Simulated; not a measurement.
**AsH₃ (singlet): one geometry, many settings at scale of all distances = 0.897**

What do other methods and options give for AsH₃ (singlet) at this geometry, and how long do they take?

Method: the settings change from run to run; program: unnamed code, Gaussian basis.

14 further runs of the same task are left out: 14 that didn't finish.

## Step 1: The system

The geometry derives from a PBE0/def2-TZVP stationary point (not a proven minimum). All distances are scaled together. No spin-orbit coupling is included. The filled d shell of As may be among the frozen orbitals whatever the setting's name suggests; the logs give the count.

4 atoms, charge 0, spin multiplicity 1.

Atoms are counted from 1 here; the program's logs count them from 0.

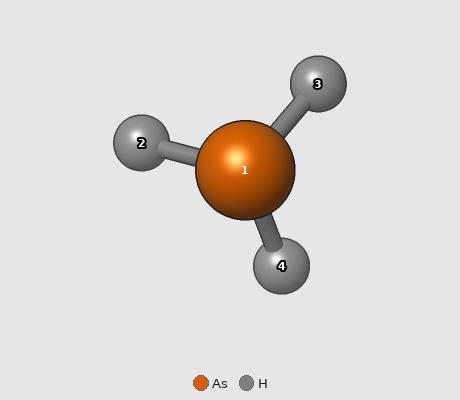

The structure; arsenic orange, hydrogen grey; atoms are numbered from 1 in the order of the file.

## Step 2: NEVPT4(SD)(6,7)/cc-pVDZ

Input file in.yaml:

```yaml
crystal:
  periodic: [false, false, false]
  atoms:
    - {symbol: As, position_ang: [0.000162, 0.000016, -0.029489]}
    - {symbol: H, position_ang: [1.129589, 0.012553, 0.736888]}
    - {symbol: H, position_ang: [-0.582023, 0.974879, 0.728007]}
    - {symbol: H, position_ang: [-0.559599, -0.988603, 0.727081]}
basis:
  gaussian: {orbitals: cc-pVDZ}
correlation: {method: fic_nevpt4_sd, electrons: outside_noble_gas, active_space: {window: {electrons: 6, orbitals: 7}}}
```

Command:

```console
$ dft run in.yaml --threads 1 --pin off --events-out ev --progress --plain --max-ram 2393MiB
```

The log of the run:

```text
Functional definition: HF
  name "HF"
  cite "Fock, Z. Phys. 61, 126 (1930) doi:10.1007/BF01340294"
  parent pbe
  exchange = exact_x
  correlation = 0
455 factors; integrals over basis functions are off by at most 1.0e-3 eV
mean field evaluation 1: about -60840.5745 eV, gradient 9.3e0 eV
mean field evaluation 2: about -60840.5769 eV, gradient 9.3e0 eV
mean field evaluation 4: about -60841.0468 eV, gradient 5.7e-1 eV
mean field evaluation 8: about -60841.0489 eV, gradient 5.9e-7 eV
mean field -60841.04886664 eV, -2235.8673063051 hartree, gradient 6.5e-6 eV, S^2 0.000000; 0 other end points of the search recorded, 0 dependent functions left out
reference -60841.04886664 eV, -2235.8673063051 hartree; 18, 18 occupied and 24, 24 virtual orbitals, 455 factors
state -60842.33035789 eV, -2235.9144002399 hartree
state -60842.33035789 eV, -2235.9144002399 hartree; corrected -60845.09578184 eV, -2236.0160276953 hartree
state -60842.32273570 eV, -2235.9141201293 hartree
state -60842.32273570 eV, -2235.9141201293 hartree; corrected -60845.12845326 eV, -2236.0172283478 hartree
state -60842.32273570 eV, -2235.9141201293 hartree; corrected -60845.12845326 eV, -2236.0172283478 hartree
WARN: the results are in doubt because another end's mean lies 0.008 eV lower, and its corrected mean 0.033 eV higher
Total energy: -60845.12845326 eV, -2236.0172283478 hartree
In doubt: another end's mean lies 0.008 eV lower, and its corrected mean 0.033 eV higher
```

It took 7.5 s on 1 thread of Arm Neoverse V1, shared host.

From the report: 625 determinants; active occupations 1.98, 1.98, 1.98, 0.02, 0.02, 0.01, 0.01. Mind the lines of doubt at the end of the log.

## Step 3: CCSD on UHF/def2-mTZVP

in.yaml: that of step 2 with these lines changed.

```diff
@@ -8,3 +8,6 @@
 basis:
-  gaussian: {orbitals: cc-pVDZ}
-correlation: {method: fic_nevpt4_sd, electrons: outside_noble_gas, active_space: {window: {electrons: 6, orbitals: 7}}}
+  gaussian: {orbitals: def2-mTZVP}
+magnetization: {spin_polarized: true, initial_magnetization: 0}
+correlation: {method: ccsd, electrons: all}
+scf: {omitted_lower_state_checks: [cluster_reference]}
+output: {forces: true}
```

Launched as before.

The log of the run, cut to the lines that bear on the results:

```text
Functional definition: HF
  name "HF"
  cite "Fock, Z. Phys. 61, 126 (1930) doi:10.1007/BF01340294"
  parent pbe
[...]
484 factors; integrals over basis functions are off by at most 8.2e-4 eV
[...]
mean field -60841.66292468 eV, -2235.8898725216 hartree, gradient 3.0e-6 eV, S^2 0.000000; 0 other end points of the search recorded, 0 dependent functions left out
reference -60841.66292468 eV, -2235.8898725216 hartree; 18, 18 occupied and 27, 27 virtual orbitals, 484 factors
second order -8.67994147 eV of doubles, -0.00000000 eV of singles
cycle   1  -8.31469327 eV  change    3.7e-1 eV  update   6.8e-2
[...]
cycle  10  -8.69581205 eV  change   -7.7e-8 eV  update   7.2e-7
[...]
Total energy: -60850.35873673 eV, -2236.2094377202 hartree
Atom 0 at     0.000162     0.000016    -0.029489 Å, force     0.035952     0.003501    -6.552477 eV/Å
Atom 1 at     1.129589     0.012553     0.736888 Å, force     3.651697     0.040665     2.204300 eV/Å
Atom 2 at    -0.582023     0.974879     0.728007 Å, force    -1.880060     3.150796     2.175585 eV/Å
Atom 3 at    -0.559599    -0.988603     0.727081 Å, force    -1.807588    -3.194962     2.172592 eV/Å
Dipole moment:    -0.000970    -0.000094     0.176689 e Å
Checks for a lower state left out: cluster_reference
```

Wall time 9 s (1 thread of Arm Neoverse V1, shared host).

From the report: ⟨S²⟩ of the determinant 0.000 (pure singlet: 0.00); correlation -8.6958 eV; T1 0.007; largest double amplitude 0.04.

## Step 4: CCSDT(Q)/B on RHF/def2-SVP

Input file in.yaml:

```yaml
crystal:
  periodic: [false, false, false]
  atoms:
    - {symbol: As, position_ang: [0.000162, 0.000016, -0.029489]}
    - {symbol: H, position_ang: [1.129589, 0.012553, 0.736888]}
    - {symbol: H, position_ang: [-0.582023, 0.974879, 0.728007]}
    - {symbol: H, position_ang: [-0.559599, -0.988603, 0.727081]}
basis:
  gaussian: {orbitals: def2-SVP}
magnetization: {spin_polarized: false}
correlation: {method: ccsdt_q_b, electrons: outside_noble_gas}
output: {forces: true}
```

Same command.

The log of the run, cut to the lines that bear on the results:

```text
Functional definition: HF
  name "HF"
  cite "Fock, Z. Phys. 61, 126 (1930) doi:10.1007/BF01340294"
  parent pbe
[...]
814 factors; integrals over basis functions are off by at most 1.4e-7 eV
[...]
mean field -60834.34163457 eV, -2235.6208200725 hartree, gradient 2.7e-6 eV, S^2 0.000000; 0 other end points of the search recorded, 0 dependent functions left out
14 core orbitals not correlated: weight in the atoms' cores, before any rotation towards them, 1.000 or more for the frozen orbitals, at most 0.000 for the correlated occupied ones
reference -60834.34163457 eV, -2235.6208200725 hartree; 4, 4 occupied and 29, 29 virtual orbitals, 814 factors
second order -3.39860303 eV of doubles, -0.00000000 eV of singles
cycle   1  -3.92748236 eV  change   -5.3e-1 eV  update   5.5e-2
[...]
cycle  10  -4.19575469 eV  change   -1.2e-7 eV  update   5.2e-7
perturbative correction -0.00305711 eV, -0.0001123466 hartree
[...]
Total energy: -60838.54044636 eV, -2235.7751235600 hartree
Atom 0 at     0.000162     0.000016    -0.029489 Å, force     0.036079     0.003514    -6.575819 eV/Å
Atom 1 at     1.129589     0.012553     0.736888 Å, force     3.679328     0.040976     2.212233 eV/Å
Atom 2 at    -0.582023     0.974879     0.728007 Å, force    -1.894214     3.174601     2.183301 eV/Å
Atom 3 at    -0.559599    -0.988603     0.727081 Å, force    -1.821194    -3.219091     2.180285 eV/Å
Dipole moment:    -0.000881    -0.000086     0.160509 e Å
```

Run time: 24 s. Hardware: 1 thread of Arm Neoverse V1, shared host; peak memory 0.47 GiB.

From the report: correlation -4.1988 eV; T1 0.009; largest double amplitude 0.05.

## Step 5: CCSDT(Q) on RHF/6-31G

in.yaml: that of step 4 with these lines changed.

```diff
@@ -8,5 +8,6 @@
 basis:
-  gaussian: {orbitals: def2-SVP}
+  gaussian: {orbitals: 6-31G, point_charges: [{charge: -1.00, position_ang: [4.784, 0.469, -0.523]}]}
 magnetization: {spin_polarized: false}
-correlation: {method: ccsdt_q_b, electrons: outside_noble_gas}
+correlation: {method: ccsdt_q, electrons: valence, diis_vectors: 4}
+scf: {lower_state_search: full}
 output: {forces: true}
```

The command is unchanged.

The log of the run, cut to the lines that bear on the results:

```text
Functional definition: HF
  name "HF"
  cite "Fock, Z. Phys. 61, 126 (1930) doi:10.1007/BF01340294"
  parent pbe
[...]
598 factors; integrals over basis functions are off by at most 3.5e-8 eV
[...]
mean field -60831.81084570 eV, -2235.5278152973 hartree, gradient 1.0e-6 eV, S^2 0.000000; 0 other end points of the search recorded, 0 dependent functions left out
9 core orbitals not correlated: weight in the atoms' cores, before any rotation towards them, 1.000 or more for the frozen orbitals, at most 0.000 for the correlated occupied ones
reference -60831.81084570 eV, -2235.5278152973 hartree; 9, 9 occupied and 17, 17 virtual orbitals, 598 factors
second order -5.65676952 eV of doubles, -0.00000000 eV of singles
cycle   1  -5.63770015 eV  change    1.9e-2 eV  update   5.1e-2
[...]
cycle  12  -5.90385667 eV  change   -3.5e-7 eV  update   2.6e-7
perturbative correction -0.00050946 eV, -0.0000187222 hartree
[...]
Total energy: -60837.71521183 eV, -2235.7447967505 hartree
Atom 0 at     0.000162     0.000016    -0.029489 Å, force     0.372122     0.022278    -6.444781 eV/Å
Atom 1 at     1.129589     0.012553     0.736888 Å, force     3.823070     0.045304     1.914437 eV/Å
Atom 2 at    -0.582023     0.974879     0.728007 Å, force    -2.109228     3.403339     2.232454 eV/Å
Atom 3 at    -0.559599    -0.988603     0.727081 Å, force    -2.046120    -3.467775     2.255304 eV/Å
Dipole moment:     0.131409     0.011203     0.257834 e Å
```

It took 43 s on 1 thread of Arm Neoverse V1, shared host; peak memory 0.38 GiB.

From the report: correlation -5.9044 eV; T1 0.005; largest double amplitude 0.04.

## Step 6: CCSDT on UHF/6-31G

Input file in.yaml:

```yaml
crystal:
  periodic: [false, false, false]
  atoms:
    - {symbol: As, position_ang: [0.000162, 0.000016, -0.029489]}
    - {symbol: H, position_ang: [1.129589, 0.012553, 0.736888]}
    - {symbol: H, position_ang: [-0.582023, 0.974879, 0.728007]}
    - {symbol: H, position_ang: [-0.559599, -0.988603, 0.727081]}
basis:
  gaussian: {orbitals: 6-31G}
magnetization: {spin_polarized: true, initial_magnetization: 0}
correlation: {method: ccsdt, electrons: valence}
accuracy: high
scf: {lower_state_search: full}
output: {forces: true}
```

Same command.

The log of the run, cut to the lines that bear on the results:

```text
Functional definition: HF
  name "HF"
  cite "Fock, Z. Phys. 61, 126 (1930) doi:10.1007/BF01340294"
  parent pbe
[...]
602 factors; integrals over basis functions are off by at most 3.9e-9 eV
[...]
mean field -60831.75633624 eV, -2235.5258121113 hartree, gradient 9.9e-9 eV, S^2 0.000000; 0 other end points of the search recorded, 0 dependent functions left out
9 core orbitals not correlated: weight in the atoms' cores, before any rotation towards them, 1.000 or more for the frozen orbitals, at most 0.000 for the correlated occupied ones
reference -60831.75633624 eV, -2235.5258121113 hartree; 9, 9 occupied and 17, 17 virtual orbitals, 602 factors
second order -5.65761372 eV of doubles, -0.00000000 eV of singles
cycle   1  -5.63893032 eV  change    1.9e-2 eV  update   5.1e-2
[...]
cycle  17  -5.90557580 eV  change   -1.3e-9 eV  update  9.2e-10
[...]
Total energy: -60837.66191204 eV, -2235.7428380190 hartree
Atom 0 at     0.000162     0.000016    -0.029489 Å, force     0.035247     0.003432    -6.423931 eV/Å
Atom 1 at     1.129589     0.012553     0.736888 Å, force     3.903789     0.043563     2.162835 eV/Å
Atom 2 at    -0.582023     0.974879     0.728007 Å, force    -2.008245     3.367500     2.132147 eV/Å
Atom 3 at    -0.559599    -0.988603     0.727081 Å, force    -1.930791    -3.414495     2.128949 eV/Å
Dipole moment:    -0.001475    -0.000144     0.268753 e Å
```

It took 59 s on 1 thread of Arm Neoverse V1, shared host; peak memory 0.9 GiB.

From the report: ⟨S²⟩ of the determinant 0.000 (pure singlet: 0.00); correlation -5.9056 eV; T1 0.005; largest double amplitude 0.04.

## Step 7: All runs side by side

 † marks a result that the program doubts.

```csv
level,correlated,functions,energy (eV),time
"NEVPT4(SD)(6,7)/cc-pVDZ †",outside noble gas,42,-60845.1285,7.5 s
CCSD on UHF/def2-mTZVP,all,45,-60850.3587,9 s
CCSDT(Q)/B on RHF/def2-SVP,outside noble gas,47,-60838.5404,24 s
CCSDT(Q) on RHF/6-31G (beside a point charge),valence,35,-60837.7152,43 s
CCSDT on UHF/6-31G,valence,35,-60837.6619,59 s
```

## Step 8: Outcome

```
quantity                             value
    runs                                 5
quickest  NEVPT4(SD)(6,7)/cc-pVDZ †, 7.5 s
 slowest          CCSDT on UHF/6-31G, 59 s
```

**Reading.** Total energies in different bases, with other cores or another treatment of relativity can't be set against each other. CCSDT on UHF/6-31G took 8 times as long as NEVPT4(SD)(6,7)/cc-pVDZ †; the jobs differ in more than the method.
